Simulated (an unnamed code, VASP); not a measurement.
## Al: VASP beside the unnamed code

Aim: how closely do two programs agree when they are given the same cell, functional and k mesh? Of the first pair: The structure shown is the end of the VASP relaxation below. Valence electrons are named where the data sets of a main pair hold unlike numbers.

Main program and level: unnamed code; plane waves, with VASP 6.6.1 beside it; single point at PBEsol and band structure at PBEsol.

## 1. Starting point

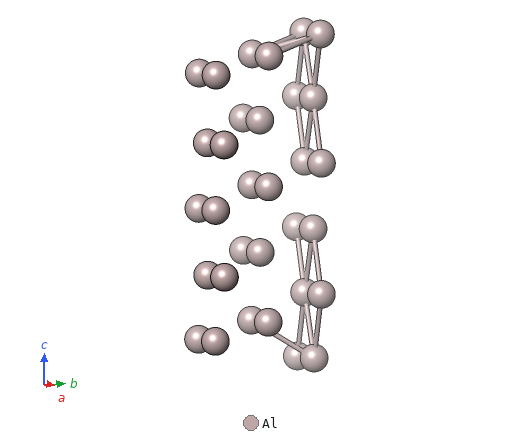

Start, viewed from the side, with the c axis up; aluminium light grey. 2×1×1 cells are drawn. Bonds to atoms that aren't drawn are left out.

The cell holds 16 atoms: 16 Al. Its edges and angles: a = 2.864 Å, b = 9.055 Å, c = 26.399 Å, α = 90.0°, β = 90.0°, γ = 129.2°. It derives from Al (Aluminum). As first built, before any earlier steps moved the atoms (in the runner's words): stoichiometric True; symmetric True. Vacuum lies along c.

Coordinates:

```xyz
16
Lattice="2.8635 0.0000 0.0000 -5.7270 7.0141 0.0000 0.0000 0.0000 26.3993" Properties=species:S:1:pos:R:3
Al   -2.8635    5.9514   19.2546
Al   -1.4318    3.6674   18.4876
Al    0.0000    1.3292   17.8290
Al   -4.2953    5.9946   16.8447
Al   -2.8635    3.6389   16.0617
Al    1.4318    1.3151   15.2662
Al   -2.8635    5.9912   14.4396
Al   -1.4318    3.6532   13.6130
Al    0.0000    1.3151   12.7864
Al   -4.2953    5.9912   11.9597
Al   -2.8635    3.6532   11.1331
Al    1.4318    1.3294   10.3376
Al   -2.8635    5.9879    9.5547
Al   -1.4318    3.6391    8.5703
Al    0.0000    1.3009    7.9118
Al   -4.2953    6.0311    7.1447
```

## 2. VASP: relaxation, PBEsol

This run makes the geometry at which the two programs are then compared.

Lines of VASP's logs that name or quote its potential files are left out.

Input file INCAR:

```
SYSTEM = Al
PREC = Normal
ENCUT = 300
EDIFF = 1E-05
NELM = 120
ISMEAR = 0
SIGMA = 0.05
LREAL = Auto
ALGO = Fast
GGA = PS
NBANDS = 40
LORBIT = 11
LWAVE = .FALSE.
LCHARG = .FALSE.
KPAR = 4
IBRION = 2
NSW = 40
ISIF = 2
EDIFFG = -0.03
POTIM = 0.4
MAXMIX = 40
IDIPOL = 3
LDIPOL = .TRUE.
DIPOL = 0.5 0.5 0.5
```

Input file POSCAR:

```
Al
1.0
    2.8635066922      0.0000000000      0.0000000000
   -5.7270133843      7.0141302708      0.0000000000
    0.0000000000      0.0000000000     26.3993476966
Al
16
Selective dynamics
Direct
    0.7083333330      0.8541666670      0.7348419330  T T T
    0.5416666670      0.5208333330      0.7035296750  T T T
    0.3750000000      0.1875000000      0.6722174180  T T T
    0.2083333330      0.8541666670      0.6409051600  T T T
    0.0416666670      0.5208333330      0.6095929020  T T T
    0.8750000000      0.1875000000      0.5782806440  F F F
    0.7083333330      0.8541666670      0.5469683870  F F F
    0.5416666670      0.5208333330      0.5156561290  F F F
    0.3750000000      0.1875000000      0.4843438710  F F F
    0.2083333330      0.8541666670      0.4530316130  F F F
    0.0416666670      0.5208333330      0.4217193560  F F F
    0.8750000000      0.1875000000      0.3904070980  T T T
    0.7083333330      0.8541666670      0.3590948400  T T T
    0.5416666670      0.5208333330      0.3277825820  T T T
    0.3750000000      0.1875000000      0.2964703250  T T T
    0.2083333330      0.8541666670      0.2651580670  T T T
```

Input file KPOINTS:

```
Automatic mesh
0
Gamma
11 11 1
0 0 0
```

Potentials, in the order of the species: Al (PBE family, release 64).

The run is started by

```console
> mpirun -np 4 vasp_std
```

Numbers of over 12 decimals in the logs are rounded to 6 here.

The program printed:

```text
[banner, memory and clock lines left out]
running    4 mpi-ranks, on    1 nodes
 distrk:  each k-point on    1 cores,    4 groups
 distr:  one band on    1 cores,    1 groups

 POSCAR found type information on POSCAR Al
 POSCAR found :  1 types and      16 ions
|                                                                             |
|               ----> ADVICE to this user running VASP <----                  |
|                                                                             |
|     You enforced a specific xc type in the INCAR file but a different       |
|     [... a line on the potential file left out ...]
|     I HOPE YOU KNOW WHAT YOU ARE DOING!                                     |
|                                                                             |

 LDA part: xc-table for (Slater+PW92), standard interpolation
 POSCAR, INCAR and KPOINTS ok, starting setup
 FFT: planning ... GRIDC
 FFT: planning ... GRID_SOFT
 FFT: planning ... GRID
 WAVECAR not read
 entering main loop
       N       E                     dE             d eps       ncg     rms          rms(c)
DAV:   1     0.808513934916E+02    0.80851E+02   -0.11273E+04  2904   0.578E+02
DAV:   2    -0.570044387080E+02   -0.13786E+03   -0.12694E+03  3760   0.123E+02
DAV:   3    -0.645577214877E+02   -0.75533E+01   -0.73251E+01  3888   0.276E+01
DAV:   4    -0.648261507172E+02   -0.26843E+00   -0.26768E+00  4440   0.592E+00
DAV:   5    -0.648368566200E+02   -0.10706E-01   -0.10704E-01  4480   0.109E+00    0.621E+00
RMM:   6    -0.643167132677E+02    0.52014E+00   -0.59407E+00  2962   0.293E+00    0.427E+00
RMM:   7    -0.628394383968E+02    0.14773E+01   -0.95461E-01  3016   0.166E+00    0.253E+00
RMM:   8    -0.626247449300E+02    0.21469E+00   -0.30172E-01  3003   0.128E+00    0.606E-01
RMM:   9    -0.626163266722E+02    0.84183E-02   -0.46427E-02  3133   0.631E-01    0.311E-01
RMM:  10    -0.626178216345E+02   -0.14950E-02   -0.12445E-02  3094   0.377E-01    0.113E-01
RMM:  11    -0.626184755119E+02   -0.65388E-03   -0.64767E-03  3255   0.229E-01    0.709E-02
RMM:  12    -0.626191695292E+02   -0.69402E-03   -0.21150E-03  3388   0.135E-01    0.264E-02
RMM:  13    -0.626195163444E+02   -0.34682E-03   -0.49270E-04  2919   0.686E-02    0.166E-02
RMM:  14    -0.626198741335E+02   -0.35779E-03   -0.31714E-04  2724   0.463E-02    0.102E-02
RMM:  15    -0.626201009205E+02   -0.22679E-03   -0.11418E-04  2656   0.315E-02    0.573E-03
RMM:  16    -0.626201818483E+02   -0.80928E-04   -0.39403E-05  2275   0.196E-02    0.629E-03
RMM:  17    -0.626203064381E+02   -0.12459E-03   -0.19533E-05  2156   0.132E-02    0.409E-03
RMM:  18    -0.626204895840E+02   -0.18315E-03   -0.20176E-05  2139   0.121E-02    0.304E-03
RMM:  19    -0.626205327216E+02   -0.43138E-04   -0.55067E-06  2016   0.732E-03    0.167E-03
RMM:  20    -0.626205638084E+02   -0.31087E-04   -0.39277E-06  1871   0.569E-03    0.740E-04
RMM:  21    -0.626205683333E+02   -0.45249E-05   -0.97273E-07  1598   0.420E-03
   1 F= -.62620568E+02 E0= -.62616959E+02  d E =-.626206E+02
[... from here on, the cycles between the ionic steps are left out ...]
   2 F= -.62631935E+02 E0= -.62628340E+02  d E =-.113666E-01
   3 F= -.62657914E+02 E0= -.62654359E+02  d E =-.373460E-01
   4 F= -.62672960E+02 E0= -.62669178E+02  d E =-.523919E-01
   5 F= -.62673999E+02 E0= -.62670280E+02  d E =-.534311E-01
   6 F= -.62685792E+02 E0= -.62681804E+02  d E =-.117922E-01
   7 F= -.62692936E+02 E0= -.62688728E+02  d E =-.189363E-01
   8 F= -.62694883E+02 E0= -.62690727E+02  d E =-.194756E-02
   9 F= -.62695248E+02 E0= -.62691121E+02  d E =-.231246E-02
 curvature:  -3.72 expect dE=-0.887E-03 dE for cont linesearch -0.230E-06
 trial: gam= 0.25306 g(F)=  0.238E-03 g(S)=  0.000E+00 ort = 0.833E-05 (trialstep = 0.377E+01)
 search vector abs. value=  0.315E-03
 bond charge predicted
       N       E                     dE             d eps       ncg     rms          rms(c)
DAV:   1    -0.626960049891E+02   -0.76036E-03   -0.14936E-02  3152   0.493E-01    0.264E-01
RMM:   2    -0.626959227494E+02    0.82240E-04   -0.61003E-04  3088   0.104E-01    0.178E-01
RMM:   3    -0.626959418682E+02   -0.19119E-04   -0.18742E-04  3106   0.529E-02    0.280E-01
RMM:   4    -0.626959773770E+02   -0.35509E-04   -0.39007E-05  2514   0.275E-02    0.301E-01
RMM:   5    -0.626960182321E+02   -0.40855E-04   -0.13511E-05  1904   0.161E-02    0.271E-01
RMM:   6    -0.626960196539E+02   -0.14218E-05   -0.59484E-06  1860   0.110E-02
  10 F= -.62696020E+02 E0= -.62691905E+02  d E =-.771501E-03
 trial-energy change:   -0.000772  1 .order   -0.000743   -0.000907   -0.000578
 step:  10.4040(harm= 10.4040)  dis= 0.01567  next Energy=   -62.696499 (dE=-0.125E-02)
 reached required accuracy - stopping structural energy minimisation
```

Parts of OUTCAR (step 2):

```text
ion  position               nearest neighbor table
   1  0.708  0.854  0.735-   3 2.86   4 2.86   4 2.86   2 2.86   2 2.86
   2  0.542  0.521  0.704-   3 2.86   5 2.86   5 2.86   3 2.86   4 2.86   1 2.86   1 2.86
   3  0.375  0.188  0.672-   1 2.86   2 2.86   2 2.86   4 2.86   4 2.86   5 2.86   6 2.86   6 2.86

  LATTYP: Found a simple orthorhombic cell.
 ALAT       =     2.8635066922
 B/A-ratio  =     2.4494897427
 C/A-ratio  =     9.2192372969

 Subroutine GETGRP returns: Found  4 space group operations
 (whereof  2 operations were pure point group operations)

The static configuration has the point symmetry C_1h.
 The point group associated with its full space group is C_2h.

 Found     36 irreducible k-points:

   k-points           NKPTS =     36   k-points in BZ     NKDIM =     36   number of bands    NBANDS=     40

   dimension x,y,z NGX =    12 NGY =   40 NGZ =  112
   dimension x,y,z NGXF=    24 NGYF=   80 NGZF=  224

   ENCUT  =  300.0 eV  22.05 Ry    4.70 a.u.   4.04 12.79 37.28*2*pi/ulx,y,z

   NELECT =      48.0000    total number of electrons

 k-points in reciprocal lattice and weights: Automatic mesh
   0.00000000  0.00000000  0.00000000       0.008
   0.09090909  0.00000000  0.00000000       0.033
   0.18181818  0.00000000  0.00000000       0.033
   0.27272727  0.00000000  0.00000000       0.033
   0.36363636  0.00000000  0.00000000       0.033
   0.45454545  0.00000000  0.00000000       0.033
   0.00000000  0.09090909  0.00000000       0.017
   0.09090909  0.09090909  0.00000000       0.033
   0.18181818  0.09090909  0.00000000       0.033
[...]
0.00000000  0.45454545  0.00000000       0.017
   0.27272727  0.45454545  0.00000000       0.017

 dipolmoment           0.000000      0.000000      0.000000 electrons x Angstroem

 average (electrostatic) potential at core
       1 -78.3923       2 -78.4300       3 -78.4300       4 -78.3187       5 -78.3524
       6 -78.4044       7 -78.3831       8 -78.3770       9 -78.3770      10 -78.3831
      11 -78.4044      12 -78.3524      13 -78.3187      14 -78.4300      15 -78.4301
      16 -78.3923

 E-fermi :   1.9456

 k-point     1 :       0.0000    0.0000    0.0000
  band No.  band energies     occupation
    ...
     17      -1.1457      2.00000
     18      -0.1971      2.00000
     19      -0.0063      2.00000
     20       1.0177      2.00000
     21       1.5504      2.00000
     22       2.1876      0.00000
     23       2.5034      0.00000
     24       2.5493      0.00000
     25       2.9572      0.00000
     26       3.0083      0.00000
    ...

 k-point     2 :       0.0909    0.0000    0.0000
  band No.  band energies     occupation
    ...
     19       0.5993      2.00000
     20       0.7119      2.00000
     21       0.9746      2.00000
     22       1.2427      2.00000
     23       1.8958      1.84155
     24       2.1501      0.00000
     25       2.7090      0.00000
     26       3.1014      0.00000
     27       3.3951      0.00000
     28       3.8896      0.00000
    ...

 k-point     3 :       0.1818    0.0000    0.0000
  band No.  band energies     occupation
    ...
     19      -0.0213      2.00000
     20       0.6779      2.00000
     21       0.9758      2.00000
     22       1.2806      2.00000
     23       1.3763      2.00000
     24       1.9896      0.21312
     25       2.7219      0.00000
     26       3.0124      0.00000
     27       3.1275      0.00000
     28       3.3577      0.00000
    ...

  Total       -6.7986814     -4.3017879     -0.5065358     -0.0000000     -0.2841375     -0.0000000
  in kB      -20.5432923    -12.9985333     -1.5305782     -0.0000000     -0.8585666     -0.0000000
  external PRESSURE =     -11.6908013 kB  Pullay stress =       0.0000000 kB

  energy-cutoff  :      300.00
  volume of cell :      530.23
      direct lattice vectors                 reciprocal lattice vectors
     2.863506692  0.000000000  0.000000000     0.349222163  0.285138702  0.000000000
    -5.727013384  7.014130271  0.000000000     0.000000000  0.142569351  0.000000000
     0.000000000  0.000000000 26.399347697     0.000000000  0.000000000  0.037879724

 POSITION                                       TOTAL-FORCE (eV/Angst)
 -----------------------------------------------------------------------------------
     -2.86351      5.95142     19.25460        -0.000000     -0.006543     -0.001516
     -1.43175      3.66740     18.48758        -0.000000     -0.015576     -0.000180
      0.00000      1.32920     17.82903        -0.000000     -0.004611     -0.021732
     -4.29526      5.99457     16.84467        -0.000000     -0.014030     -0.005238
     -2.86351      3.63890     16.06171         0.000000      0.005567     -0.019338
      1.43175      1.31515     15.26623         0.000000      0.011501      0.072457
     -2.86351      5.99124     14.43961         0.000000      0.012070     -0.062435
     -1.43175      3.65319     13.61299        -0.000000     -0.076539     -0.097511
      0.00000      1.31515     12.78636         0.000000      0.076539      0.097511
     -4.29526      5.99124     11.95974        -0.000000     -0.012070      0.062435
     -2.86351      3.65319     11.13312        -0.000000     -0.011501     -0.072457
      1.43175      1.32945     10.33763        -0.000000     -0.005567      0.019338
     -2.86351      5.98791      9.55468         0.000000      0.014030      0.005238
     -1.43175      3.63915      8.57032         0.000000      0.004611      0.021732
      0.00000      1.30095      7.91177         0.000000      0.015576      0.000180
     -4.29526      6.03105      7.14475         0.000000      0.006543      0.001516
 -----------------------------------------------------------------------------------
    total drift:                                0.000037     -0.000008      0.000025

  FREE ENERGIE OF THE ION-ELECTRON SYSTEM (eV)
  ---------------------------------------------------
  free  energy   TOTEN  =       -62.6960196539 eV

  energy  without entropy=      -62.6877913019  energy(sigma->0) =      -62.69190548

 reached required accuracy - stopping structural energy minimisation

 vacuum level on the upper side and lower side of the slab         5.940         5.941

 total charge
# of ion       s       p       d       tot
------------------------------------------
    1        0.475   0.299   0.000   0.774
    2        0.446   0.326   0.000   0.772
    3        0.444   0.318   0.000   0.763
    4        0.435   0.350   0.000   0.785
    5        0.432   0.348   0.000   0.781
    6        0.433   0.339   0.000   0.772
    7        0.432   0.345   0.000   0.777
    8        0.432   0.343   0.000   0.775
    9        0.432   0.343   0.000   0.775
   10        0.432   0.345   0.000   0.777
   11        0.433   0.339   0.000   0.772
   12        0.432   0.348   0.000   0.781
   13        0.435   0.350   0.000   0.785
   14        0.444   0.318   0.000   0.763
   15        0.446   0.326   0.000   0.772
   16        0.475   0.299   0.000   0.774
--------------------------------------------------
tot          7.057   5.340   0.000  12.397

[... 3 further parts left out ...]
```

CONTCAR:

```
Al
   1.00000000000000
     2.8635066922000001    0.0000000000000000    0.0000000000000000
    -5.7270133843000002    7.0141302708000000    0.0000000000000000
     0.0000000000000000    0.0000000000000000   26.3993476965999996
  Al
    16
Selective dynamics
Direct
     0.6969805101371388    0.8484902555685709    0.7293589874427709   T   T   T
     0.5457168794628002    0.5228584392313983    0.7003043170838359   T   T   T
     0.3790052226815074    0.1895026113407537    0.6753585802022913   T   T   T
     0.2092828181796878    0.8546414095898458    0.6380715447913066   T   T   T
     0.0375900899166992    0.5187950444583479    0.6084132538875027   T   T   T
     0.8750000000000000    0.1875000000000000    0.5782806440000030   F   F   F
     0.7083333329999988    0.8541666670000012    0.5469683869999997   F   F   F
     0.5416666670000012    0.5208333329999988    0.5156561289999999   F   F   F
     0.3750000000000000    0.1875000000000000    0.4843438710000001   F   F   F
     0.2083333329999988    0.8541666670000012    0.4530316130000003   F   F   F
     0.0416666670000012    0.5208333329999988    0.4217193559999970   F   F   F
     0.8790765770833021    0.1895382885416510    0.3915867461124974   T   T   T
     0.7073838478203097    0.8536919244101566    0.3619284552086935   T   T   T
     0.5376614443184937    0.5188307216592450    0.3246414197977086   T   T   T
     0.3709497875372009    0.1854748937686004    0.2996956829161640   T   T   T
     0.2196861558628589    0.8598430784314315    0.2706410125572291   T   T   T
```

The run keeps the 4 symmetry operations of its start, so it cannot find a distortion of lower symmetry.

(Continued in part 2 of 3.)

[Lines on the potential files, build, host, timing and source positions are cut from VASP's logs without a mark.]

[Logs are printed without paths, hosts, clocks, repeated set-up lines and the standing remarks that a program may print on its own settings, such as how far it seeks lower states.]

[Hosts, paths, dates, database ids (printed as entryN), source tags and the programs' standing remarks are cut or masked in the printed files.]
